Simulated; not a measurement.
# BC3: one candidate of a structure search

Aim: relax a trial structure of BC3 and see where it ends.

Computed with an electronic-structure code (DFT PBE, scalar-relativistic, plane waves, PAW, unless a step's input says otherwise).

3 further runs of the same task are left out: 2 that didn't finish, 1 set aside as unsound or not needed.

## (1) The starting structure

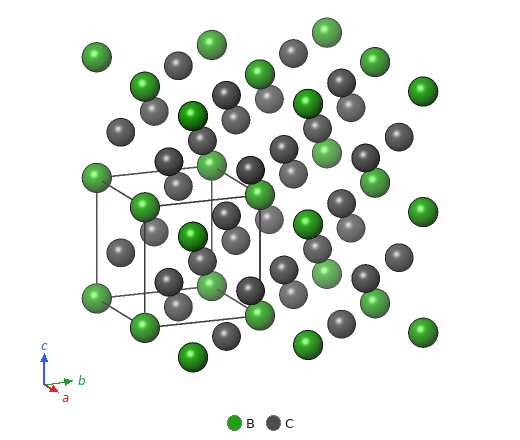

Start, viewed slightly off an axis; boron green, carbon dark grey. 2×2×2 cells are drawn. Atoms on the faces are drawn again on the opposite ones.

Coordinates:

```xyz
4
Lattice="3.6264 0.0000 0.0000 0.0000 3.6264 0.0000 0.0000 0.0000 3.6264" Properties=species:S:1:pos:R:3 pbc="T T T"
B     0.0000    0.0000    0.0000
C     0.0000    1.8132    1.8132
C     1.8132    1.8132    0.0000
C     1.8132    0.0000    1.8132
```

The cell is invented: species swapped into a database cell of FePd3 (Pm-3m, No. 221), with B on the Fe sites and C on the Pd sites. Its size is a rough estimate.

## (2) Probe: one point on a coarse mesh

File input.yaml:

```yaml
crystal:
  lattice:
    - [3.62640004, 0.0, 0.0]
    - [0.0, 3.62640004, 0.0]
    - [0.0, 0.0, 3.62640004]
  atoms:
    - { symbol: B, position: [0.0, 0.0, 0.0] }
    - { symbol: C, position: [0.0, 0.5, 0.5] }
    - { symbol: C, position: [0.5, 0.5, 0.0] }
    - { symbol: C, position: [0.5, 0.0, 0.5] }
basis:
  ecutwfc: 420
kpoints:
  mp_grid: { grid: [6, 6, 6] }
hamiltonian:
  xc: pbe
scf:
  occupations: { method: gaussian, width: 0.1 }
  lower_state_search: "off"
output:
  forces: true
  stress: true
  eigenvalues: true
```

Started as:

```sh
$ dft run input.yaml --threads 1 --pin off --max-ram 2048MiB --backend cpu --events-out ev --progress --plain --runs-dir out
```

The log of the run (excerpt; [...] marks lines left out):

```text
[...]
SCF converged after 6 iterations
Free energy (F): -890.374052 eV
[...]
E sigma→0 (E₀):  -890.367016 eV
Entropy (-TS):   -0.014071 eV (-3.518 meV/atom)
Fermi energy:    4.338625 eV
[...]
--- Forces (eV/Å), atoms counted from 1 ---
  atom   1  B     -0.00000000     0.00000000     0.00000000
  atom   2  C      0.00000000    -0.00000000    -0.00000000
  atom   3  C      0.00000000     0.00000000     0.00000000
  atom   4  C      0.00000000    -0.00000000     0.00000000
[...]
--- Stress (GPa, compression-positive) ---
      -30.868429       0.000000       0.000000
        0.000000     -30.868429       0.000000
        0.000000       0.000000     -30.868429
  P = ⅓ Tr σ = -30.8684 GPa (-308.684 kbar)
--- Band table (eV; the first three rows and the last of 20) ---
  k-point 0: bands = ["-9.0333", "-2.2586", "-2.2586", "0.6868", "0.6868", "0.6868", "1.9465", "5.8248", "5.8248", "5.8248", "6.8591", "6.8591"]
[...]
```

Run time: 0.88 s. Hardware: 1 thread of Arm Neoverse V1, shared host; peak memory 0.26 GiB.

The probe gives pressure -30.9 GPa, largest force 0.00 eV/Å, gap on this mesh none (metal). A cheap, loose relaxation comes first.

## (3) Spin check on a coarse mesh

Edit input.yaml of step 2 so:

```diff
@@ -7,5 +7,5 @@
     - { symbol: B, position: [0.0, 0.0, 0.0] }
-    - { symbol: C, position: [0.0, 0.5, 0.5] }
-    - { symbol: C, position: [0.5, 0.5, 0.0] }
-    - { symbol: C, position: [0.5, 0.0, 0.5] }
+    - { symbol: C, position: [0.0, 0.5, 0.5], spin: 1.0 }
+    - { symbol: C, position: [0.5, 0.5, 0.0], spin: 1.0 }
+    - { symbol: C, position: [0.5, 0.0, 0.5], spin: 1.0 }
 basis:
@@ -23 +23,4 @@
   eigenvalues: true
+  populations: true
+magnetization:
+  spin_polarized: true
```

Started as:

```sh
$ dft run input.yaml --threads 1 --pin off --max-ram 2048MiB --backend cpu --events-out ev --progress --plain --runs-dir out
```

The log of the run (excerpt; [...] marks lines left out):

```text
[...]
SCF converged after 19 iterations
Magnetization: -0.0000 μB (7.5000 up, 7.5000 down)
Absolute magnetization: 0.0000 μB (∫|ρ↑−ρ↓|, with the PAW one-centre terms)
Spin contamination: 0.0000 ħ² per cell (⟨S²⟩ above its minimum at these occupations)
[...]
  P = ⅓ Tr σ = -30.8684 GPa (-308.684 kbar)
--- Band table (eV; the first three rows and the last of 40) ---
  k-point 0 ↑: bands = ["-9.0333", "-2.2586", "-2.2586", "0.6868", "0.6868", "0.6868", "1.9465", "5.8248", "5.8248", "5.8248", "6.8591", "6.8591", "6.8591"]
[...]
--- Löwdin populations: 4 sites ---
  site symbol       q [e]    m [muB]
     0      B      2.8676    -0.0000
     1      C      4.0295    -0.0000
     2      C      4.0295    -0.0000
     3      C      4.0295    -0.0000
  spilling = 0.002922 (of n_electrons = 15.000000)
```

Run time: 4.1 s. Hardware: 1 thread of Arm Neoverse V1, shared host; peak memory 0.27 GiB.

By site:

```
atom  Löwdin electrons
  B1              2.87
  C2              4.03
  C3              4.03
  C4              4.03
```

The same cell is solved with trial moments on C. The largest site moment that stays is 0.00 μB and the cell's total 0.00 μB. The workflow keeps spin only above 0.25 μB on a site, so the next run goes without spin.

## (4) Coarse relaxation

File input.yaml:

```yaml
crystal:
  lattice:
    - [3.62640004, 0.0, 0.0]
    - [0.0, 3.62640004, 0.0]
    - [0.0, 0.0, 3.62640004]
  atoms:
    - { symbol: B, position: [0.0, 0.0, 0.0] }
    - { symbol: C, position: [0.0, 0.5, 0.5] }
    - { symbol: C, position: [0.5, 0.5, 0.0] }
    - { symbol: C, position: [0.5, 0.0, 0.5] }
basis:
  ecutwfc: 420
kpoints:
  mp_grid: { grid: [6, 6, 6] }
hamiltonian:
  xc: pbe
scf:
  occupations: { method: gaussian, width: 0.1 }
  lower_state_search: "off"
output:
  forces: true
  stress: true
  eigenvalues: true
relax:
  adjacent_minimum: "off"
  f_tol: 0.04
  max_steps: 70
  cell: { stress_tol: 0.4 }
```

Started as:

```sh
$ dft run input.yaml --threads 1 --pin off --max-ram 2048MiB --backend cpu --events-out ev --progress --plain --runs-dir out
```

The log of the run:

```text
Warning: RAYON_NUM_THREADS=1 ignored (pool sized by the plan → 1); use --threads N
Engine: dft, aarch64-unknown-linux-gnu
Pseudopotentials: kind: paw
Pseudopotential: B, paw, valence charge 3, recommended cutoff 420 eV (normal), B.paw
Pseudopotential: C, paw, valence charge 4, recommended cutoff 420 eV (normal), C.paw
Functional definition: PBE
  parameter kappa = 0.804
  parameter beta = 0.06672455060314922
  exchange = pbe_x(kappa = kappa, mu = beta*pi^2/3)
  correlation = pbe_c(beta = beta)
Crystal: 4 atoms, lattice volume = 47.690 Å³
Basis set: ecut = 420 eV, 925 PW (Γ), exchange–correlation on 50×50×50 points (8 copies of the dense FFT grid, shifted against one another)
Bands: 12, of which v1, the nominal top of the filled ones, is band 8 counted from 1 (7 counted from 0)
Symmetry: 48 space group operations
Space group: Pm-3m (ITA 221), of the structure as read, at distance tolerance 3.6e-5 Å
k-points: 20 of 216
Non-local potential: B, projectors of the file, l = 0: 2, l = 1: 2, l = 2: 1
Non-local potential: C, projectors of the file, l = 0: 2, l = 1: 2, l = 2: 1
PAW form: soft (Blöchl's): semilocal exchange-correlation on the pseudo side does not see the compensation charge
PAW one-centre angular grid: B, 110 points (default); XC on 64 Gauss nodes
PAW one-centre angular grid: C, 110 points (default); XC on 64 Gauss nodes
Initial density: superposition of atomic densities (neutral atoms: chi_scale 0, normalization atom), corrected by the library's trained network
Initial wavefunctions: pseudopotential atomic-orbital guess
Functional: x = pbe(κ = 0.804, μ = 0.2195149727645171), c = pbe(β = 0.06672455060314922)
SCF iter   1: F=—  HF=-890.377087 eV  |F-HF|=—  |Δ(HF+E_count)|=         —  Δρ=3.11e-3  dr2=4.94e-3  ethr=1.77e-3  ⟨swp⟩=3.7  Hψ=1078  notcnv=0
preconditioner: auto → none  [metal: Δε(μ)=0.084 eV  Ē_g=7.037 eV  σ=0.100 eV  W_gap=0.42  n_scr=6 (ndim 8)  ℏωp=20.8 eV  f_vac=0.000  D(μ)=2.91/eV (n_scr^D=26)  sad-step TF]
SCF iter   2: F=—  HF=-890.374200 eV  |F-HF|=—  |Δ(HF+E_count)|=   2.89e-3  Δρ=1.75e-3  dr2=1.69e-3  ethr=3.30e-5  ⟨swp⟩=1.4  Hψ=424  notcnv=0
SCF iter   3: F=—  HF=-890.374089 eV  |F-HF|=—  |Δ(HF+E_count)|=   1.11e-4  Δρ=1.71e-4  dr2=1.12e-5  ethr=1.12e-5  ⟨swp⟩=2.2  Hψ=325  notcnv=0
SCF iter   4: F=—  HF=-890.374052 eV  |F-HF|=—  |Δ(HF+E_count)|=   3.68e-5  Δρ=6.46e-5  dr2=3.55e-6  ethr=7.45e-8  ⟨swp⟩=2.2  Hψ=377  notcnv=0
iter 5 did not close the SCF: its close was put off for the readings that it lacked (scf_convergence_deferred on its scf_iter line)
SCF iter   5: F=-890.374052 eV  HF=-890.374052 eV  |F-HF|=1.74e-8  |Δ(HF+E_count)|=   4.63e-7  Δρ=1.10e-5  dr2=2.04e-8  ethr=2.37e-8  ⟨swp⟩=2.2  Hψ=321  notcnv=0
SCF iter   6: F=-890.374052 eV  HF=-890.374052 eV  |F-HF|=5.41e-11  |Δ(HF+E_count)|=   2.04e-8  Δρ=7.41e-7  dr2=1.24e-10  ethr=1.36e-10  ⟨swp⟩=1.9  Hψ=783  notcnv=0
SCF 1 converged in 6 iterations: F = -890.374052 eV  dr2 = 1.24e-10
relax step   1: F+E_penalty+E_count = -890.37405172 eV  Δ(F+E_penalty+E_count) = +0.000e0 eV  max|allowed force component| = 3.640e-30 eV/Å  Δτ_max = 0.0000 Å  P = -30.868 GPa  Ω = 47.690 Å³  (6 SCF iters, dr2 threshold 1.00e-7 eV, accepted)
Crystal: 4 atoms, lattice volume = 41.050 Å³
Basis set: ecut = 420 eV, 799 PW (Γ), exchange–correlation on 50×50×50 points (8 copies of the dense FFT grid, shifted against one another)
Initial density: handed on by an earlier stage of this run
Initial wavefunctions: those handed on with the density
iter 1 solved again at ethr=4.79e-5 eV; its pass at ethr=3.10e-3 eV (dr2=7.19e-3 eV) is discarded
SCF iter   1: F=—  HF=-891.661094 eV  |F-HF|=—  |Δ(HF+E_count)|=         —  Δρ=4.21e-3  dr2=7.05e-3  ethr=4.79e-5  ⟨swp⟩=1.0  Hψ=1821  notcnv=0
preconditioner: auto → none  [metal: Δε(μ)=0.057 eV  Ē_g=7.738 eV  σ=0.100 eV  W_gap=0.30  n_scr=6 (ndim 8)  ℏωp=22.4 eV  f_vac=0.000  D(μ)=2.03/eV (n_scr^D=18)]
SCF iter   2: F=—  HF=-891.659888 eV  |F-HF|=—  |Δ(HF+E_count)|=   1.21e-3  Δρ=1.38e-3  dr2=6.26e-4  ethr=4.70e-5  ⟨swp⟩=2.1  Hψ=354  notcnv=0
SCF iter   3: F=—  HF=-891.659943 eV  |F-HF|=—  |Δ(HF+E_count)|=   5.51e-5  Δρ=2.80e-4  dr2=3.01e-5  ethr=4.17e-6  ⟨swp⟩=2.1  Hψ=392  notcnv=0
SCF iter   4: F=—  HF=-891.659957 eV  |F-HF|=—  |Δ(HF+E_count)|=   1.38e-5  Δρ=6.11e-5  dr2=7.56e-7  ethr=2.01e-7  ⟨swp⟩=2.6  Hψ=374  notcnv=0
iter 5 did not close the SCF: its close was put off for the readings that it lacked (scf_convergence_deferred on its scf_iter line)
SCF iter   5: F=-891.659958 eV  HF=-891.659958 eV  |F-HF|=2.21e-9  |Δ(HF+E_count)|=   7.77e-7  Δρ=3.33e-6  dr2=1.84e-9  ethr=5.04e-9  ⟨swp⟩=2.6  Hψ=396  notcnv=0
SCF iter   6: F=-891.659958 eV  HF=-891.659958 eV  |F-HF|=1.73e-11  |Δ(HF+E_count)|=   2.59e-9  Δρ=2.56e-7  dr2=1.38e-11  ethr=1.23e-11  ⟨swp⟩=1.0  Hψ=704  notcnv=0
SCF 2 converged in 6 iterations: F = -891.659958 eV  dr2 = 1.38e-11
relax step   2: F+E_penalty+E_count = -891.65995772 eV  Δ(F+E_penalty+E_count) = -1.286e0 eV  max|allowed force component| = 2.136e-30 eV/Å  Δτ_max = 0.0000 Å  P = -29.598 GPa  Ω = 41.050 Å³  energy of the carried Pulay correction = +1.041e-2 eV  (6 SCF iters, dr2 threshold 4.00e-7 eV, accepted)
Crystal: 4 atoms, lattice volume = 35.057 Å³
Basis set: ecut = 420 eV, 691 PW (Γ), exchange–correlation on 50×50×50 points (8 copies of the dense FFT grid, shifted against one another)
iter 1 solved again at ethr=2.34e-4 eV; its pass at ethr=3.10e-3 eV (dr2=3.52e-2 eV) is discarded
SCF iter   1: F=—  HF=-892.727052 eV  |F-HF|=—  |Δ(HF+E_count)|=         —  Δρ=1.03e-2  dr2=3.49e-2  ethr=2.34e-4  ⟨swp⟩=1.1  Hψ=1850  notcnv=0
preconditioner: auto → none  [metal: Δε(μ)=0.119 eV  Ē_g=8.622 eV  σ=0.100 eV  W_gap=0.50  n_scr=6 (ndim 8)  ℏωp=24.3 eV  f_vac=0.000  D(μ)=3.09/eV (n_scr^D=32)]
SCF iter   2: F=—  HF=-892.719130 eV  |F-HF|=—  |Δ(HF+E_count)|=   7.92e-3  Δρ=2.98e-3  dr2=2.60e-3  ethr=2.32e-4  ⟨swp⟩=2.1  Hψ=333  notcnv=0
SCF iter   3: F=—  HF=-892.718834 eV  |F-HF|=—  |Δ(HF+E_count)|=   2.96e-4  Δρ=4.47e-4  dr2=4.52e-5  ethr=1.73e-5  ⟨swp⟩=2.4  Hψ=390  notcnv=0
SCF iter   4: F=—  HF=-892.718879 eV  |F-HF|=—  |Δ(HF+E_count)|=   4.53e-5  Δρ=7.04e-5  dr2=9.96e-7  ethr=3.01e-7  ⟨swp⟩=2.1  Hψ=393  notcnv=0
iter 5 did not close the SCF: its close was put off for the readings that it lacked (scf_convergence_deferred on its scf_iter line)
SCF iter   5: F=-892.718879 eV  HF=-892.718879 eV  |F-HF|=5.01e-9  |Δ(HF+E_count)|=   6.02e-7  Δρ=6.57e-6  dr2=4.52e-9  ethr=6.64e-9  ⟨swp⟩=2.8  Hψ=402  notcnv=0
SCF iter   6: F=-892.718879 eV  HF=-892.718879 eV  |F-HF|=4.90e-11  |Δ(HF+E_count)|=   5.51e-9  Δρ=7.01e-7  dr2=8.84e-11  ethr=3.01e-11  ⟨swp⟩=1.1  Hψ=710  notcnv=0
SCF 3 converged in 6 iterations: F = -892.718879 eV  dr2 = 8.84e-11
relax step   3: F+E_penalty+E_count = -892.71887940 eV  Δ(F+E_penalty+E_count) = -1.059e0 eV  max|allowed force component| = 1.500e-30 eV/Å  Δτ_max = 0.0000 Å  P = -25.564 GPa  Ω = 35.057 Å³  energy of the carried Pulay correction = +2.125e-2 eV  (6 SCF iters, dr2 threshold 4.00e-7 eV, accepted)
[... 12 lines left out ...]
relax step   4: F+E_penalty+E_count = -893.41260619 eV  Δ(F+E_penalty+E_count) = -6.937e-1 eV  max|allowed force component| = 5.095e-31 eV/Å  Δτ_max = 0.0000 Å  P = -12.554 GPa  Ω = 29.677 Å³  energy of the carried Pulay correction = +3.242e-2 eV  (6 SCF iters, dr2 threshold 4.00e-7 eV, accepted)
[... 12 lines left out ...]
relax step   5: F+E_penalty+E_count = -893.47985465 eV  Δ(F+E_penalty+E_count) = -6.725e-2 eV  max|allowed force component| = 8.012e-31 eV/Å  Δτ_max = 0.0000 Å  P = +11.029 GPa  Ω = 25.867 Å³  energy of the carried Pulay correction = +4.129e-2 eV  (6 SCF iters, dr2 threshold 4.00e-7 eV, accepted)
[... 13 lines left out ...]
relax step   6: F+E_penalty+E_count = -893.52214952 eV  Δ(F+E_penalty+E_count) = -4.229e-2 eV  max|allowed force component| = 5.818e-30 eV/Å  Δτ_max = 0.0000 Å  P = -0.391 GPa  Ω = 27.310 Å³  energy of the carried Pulay correction = +3.782e-2 eV  (6 SCF iters, dr2 threshold 4.00e-7 eV, accepted)
[... 12 lines left out ...]
relax step   7: F+E_penalty+E_count = -893.51349843 eV  Δ(F+E_penalty+E_count) = +8.651e-3 eV  max|allowed force component| = 3.796e-30 eV/Å  Δτ_max = 0.0000 Å  P = -0.761 GPa  Ω = 27.310 Å³  stress off target by 7.61e-1 GPa  SCF on the basis re-selected at this cell (its energy is not comparable with the rows above)  (6 SCF iters)
[... 14 lines left out ...]
relax step   8: F+E_penalty+E_count = -893.51413552 eV  Δ(F+E_penalty+E_count) = -6.371e-4 eV  max|allowed force component| = 8.217e-31 eV/Å  Δτ_max = 0.0000 Å  P = +0.016 GPa  Ω = 27.200 Å³  energy of the carried Pulay correction = +3.802e-4 eV  (6 SCF iters, dr2 threshold 4.00e-7 eV, accepted)
iter 1 solved again at ethr=1.11e-8 eV; its pass at ethr=3.10e-3 eV (dr2=1.67e-6 eV) is discarded
SCF iter   1: F=—  HF=-893.513949 eV  |F-HF|=—  |Δ(HF+E_count)|=         —  Δρ=1.33e-5  dr2=6.15e-9  ethr=1.11e-8  ⟨swp⟩=3.0  Hψ=1973  notcnv=0
preconditioner: auto → none  [metal: Δε(μ)=0.104 eV  Ē_g=10.411 eV  σ=0.100 eV  W_gap=0.44  n_scr=6 (ndim 8)  ℏωp=27.6 eV  f_vac=0.000  D(μ)=1.98/eV (n_scr^D=26)]
iter 2 did not close the SCF: its close was put off for the readings that it lacked (scf_convergence_deferred on its scf_iter line)
SCF iter   2: F=-893.513942 eV  HF=-893.513942 eV  |F-HF|=6.43e-9  |Δ(HF+E_count)|=   6.75e-6  Δρ=6.69e-6  dr2=1.42e-9  ethr=4.10e-11  ⟨swp⟩=2.5  Hψ=397  notcnv=0
iter 3 did not close the SCF: its close was put off for the readings that it lacked (scf_convergence_deferred on its scf_iter line)
SCF iter   3: F=-893.513942 eV  HF=-893.513942 eV  |F-HF|=1.02e-11  |Δ(HF+E_count)|=   6.63e-9  Δρ=4.87e-7  dr2=2.94e-11  ethr=9.44e-12  ⟨swp⟩=2.0  Hψ=394  notcnv=0
iter 4 did not close the SCF: its close was put off for the readings that it lacked (scf_convergence_deferred on its scf_iter line)
SCF iter   4: F=-893.513942 eV  HF=-893.513942 eV  |F-HF|=2.27e-13  |Δ(HF+E_count)|=  2.02e-11  Δρ=8.94e-8  dr2=7.62e-13  ethr=1.00e-12  ⟨swp⟩=1.1  Hψ=250  notcnv=0
iter 5 did not close the SCF: its close was put off for the readings that it lacked (scf_convergence_deferred on its scf_iter line)
SCF iter   5: F=-893.513942 eV  HF=-893.513942 eV  |F-HF|=0.00e0  |Δ(HF+E_count)|=  3.41e-13  Δρ=1.25e-8  dr2=1.45e-14  ethr=1.00e-12  ⟨swp⟩=1.0  Hψ=240  notcnv=0
SCF iter   6: F=-893.513942 eV  HF=-893.513942 eV  |F-HF|=1.14e-13  |Δ(HF+E_count)|=  4.55e-13  Δρ=2.78e-9  dr2=1.85e-15  ethr=1.00e-12  ⟨swp⟩=1.0  Hψ=560  notcnv=0
SCF 9 converged in 6 iterations: F = -893.513942 eV  dr2 = 1.85e-15
relax step   9: F+E_penalty+E_count = -893.51394176 eV  Δ(F+E_penalty+E_count) = +1.938e-4 eV  max|allowed force component| = 9.491e-31 eV/Å  Δτ_max = 0.0000 Å  P = -0.001 GPa  Ω = 27.200 Å³  stress off target by 8.56e-4 GPa  SCF on the basis re-selected at this cell (its energy is not comparable with the rows above)  (6 SCF iters)
basis re-selected at this cell: Δ(F+E_penalty+E_count) = +1.938e-4 eV, ΔP = -0.017 GPa vs the last step (what re-selecting the basis moved, of the pressure what is left beyond the Pulay correction that the steps carried, after the strain that the cell walked since its last selection, with what the two solves' SCF thresholds leave and, on support functions, any second-order correction that the steps lacked; it is no measure of the basis error at this ecutwfc). This SCF's stress stands 8.56e-4 GPa from its target on what of the cell is left free (relax.cell.stress_tol is 4.00e-1 GPa) and its largest allowed force component is 9.49e-31 eV/Å (relax.f_tol is 4.00e-2 eV/Å): within both
SCF converged after 6 iterations
Free energy (F): -893.513942 eV
Harris-Foulkes:  -893.513942 eV  (|F-HF|=1.14e-13)
Internal energy: -893.504038 eV  (E = F + TS)
E sigma→0 (E₀):  -893.508990 eV
Entropy (-TS):   -0.009904 eV (-2.476 meV/atom)
Fermi energy:    11.840846 eV
--- Per-component energies (eV) ---
  E_band       = 65.178662
  E_kinetic    = 282.564490
  E_local      = -132.028598  (includes V_loc(G=0)·N_el)
  E_nonlocal   = 97.675366
  E_hartree    = 21.186859
  E_xc         = -171.104547
  E_vxc        = -210.139872  (∫ρ·V_xc dr)
  E_paw        = -370.330922  (= ΣΔE_a)
  E_vpaw       = -15.266446  (= ΣTr[D̂ρ^β])
  E_aug_tail   = 0.000004  (compensation charges beyond the density's cutoff)
  E_ewald      = -621.466690
  E_smearing   = -0.009904  (= −TS)
  E_closure    = 0.000000  (closes the sum)
  Σ components = -893.513942   (vs F -893.513942, Δ=0.00e0)
--- Forces (eV/Å), atoms counted from 1 ---
  atom   1  B     -0.00000000    -0.00000000     0.00000000
  atom   2  C      0.00000000    -0.00000000    -0.00000000
  atom   3  C      0.00000000     0.00000000     0.00000000
  atom   4  C      0.00000000    -0.00000000    -0.00000000
  max |Σ_I F_I| component: 1.35e-30 eV/Å
--- Stress (GPa, compression-positive) ---
       -0.000856      -0.000000       0.000000
       -0.000000      -0.000856      -0.000000
        0.000000      -0.000000      -0.000856
  P = ⅓ Tr σ = -0.0009 GPa (-0.009 kbar)
--- Band table (eV; the first three rows and the last of 20) ---
  k-point 0: bands = ["-7.5221", "4.6486", "4.6486", "4.6486", "6.2588", "6.2588", "10.6515", "14.0553", "14.0553", "14.0553", "15.4888", "15.4888"]
  k-point 1: bands = ["-7.1422", "1.7754", "5.0490", "5.0490", "6.5085", "8.3688", "12.0490", "13.1731", "13.1731", "13.2566", "14.7126", "15.3185"]
  k-point 2: bands = ["-6.0166", "-1.4073", "6.2286", "6.2286", "7.1637", "9.7904", "10.7127", "10.7127", "11.7015", "13.0648", "15.4440", "15.9878"]
  k-point 19: bands = ["2.0160", "2.0160", "2.0160", "2.3587", "2.6048", "2.6048", "2.6048", "6.7688", "18.4801", "18.4801", "18.4801", "18.5404"]
--- Relaxed structure (7 steps of the walk, 7 accepted, 2 SCFs on fresh bases) ---
  F+E_penalty+E_count = -893.51394176 eV   max|allowed force component| = 9.491e-31 eV/Å   (the final SCF, on the basis selected at the relaxed cell)
  cell:  # Å, volume = 27.2003 Å³
    - [3.0073999857749145, -5.00541167838141e-33, -4.108650548026103e-33]
    - [-5.0054116783814096e-33, 3.0073999857749145, 0.0]
    - [4.276423536147513e-50, 0.0, 3.007399985774915]
  atoms:
    - { symbol: B, position: [3.7065370400233364e-35, -3.319286901512043e-36, -5.532144835849315e-37] }
    - { symbol: C, position: [-1.7149648991145053e-35, 0.5, 0.5] }
    - { symbol: C, position: [0.5, 0.5, -1.659643450758375e-36] }
    - { symbol: C, position: [0.5, -2.7369110631344083e-48, 0.5] }
```

It took 8 s on 1 thread of Arm Neoverse V1, shared host; peak memory 0.28 GiB.

Step by step:

| step | energy from step 1 (eV/cell) | largest force component (eV/Å) | pressure (GPa) | volume (Å³) |
| --- | --- | --- | --- | --- |
| 1 | 0.0000 | 0.0000 | -30.87 | 47.69 |
| 2 | -1.2859 | 0.0000 | -29.60 | 41.05 |
| 3 | -2.3448 | 0.0000 | -25.56 | 35.06 |
| 4 | -3.0386 | 0.0000 | -12.55 | 29.68 |
| 5 | -3.1058 | 0.0000 | 11.03 | 25.87 |
| 6 | -3.1481 | 0.0000 | -0.39 | 27.31 |
| 7 | -3.1394 | 0.0000 | -0.76 | 27.31 |
| 8 | -3.1401 | 0.0000 | 0.02 | 27.20 |
| 9 | -3.1399 | 0.0000 | 0.00 | 27.20 |

Step 1 is the start. Steps 7, 9 each repeat the geometry before them on a plane-wave basis chosen anew, so the energy can jump there without any move.

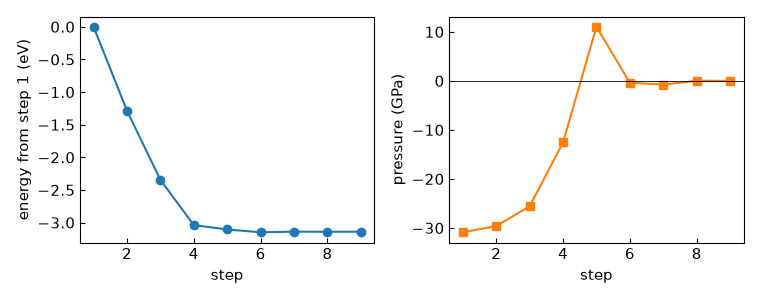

Energy and pressure along the relaxation.

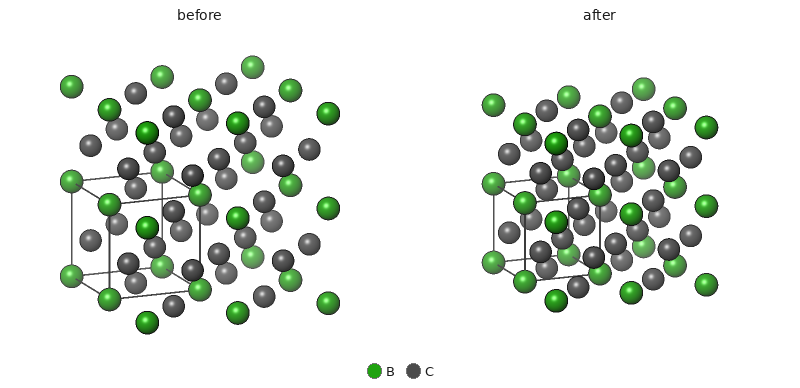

The structure before (left) and after (right) the relaxation, drawn at the same scale.

|  | before | after | change |
| --- | --- | --- | --- |
| a (Å) | 3.626 | 3.007 | -17.1 % |
| b (Å) | 3.626 | 3.007 | -17.1 % |
| c (Å) | 3.626 | 3.007 | -17.1 % |
| volume (Å³/atom) | 11.92 | 6.80 | -43.0 % |
| shortest distance (Å) | 2.564 | 2.127 | -17.1 % |
| space group (0.01 Å) | Pm-3m | Pm-3m | same |

The run keeps the 48 symmetry operations of the start, so it could not have lowered the symmetry.

(Part 1 of 4 ends here.)
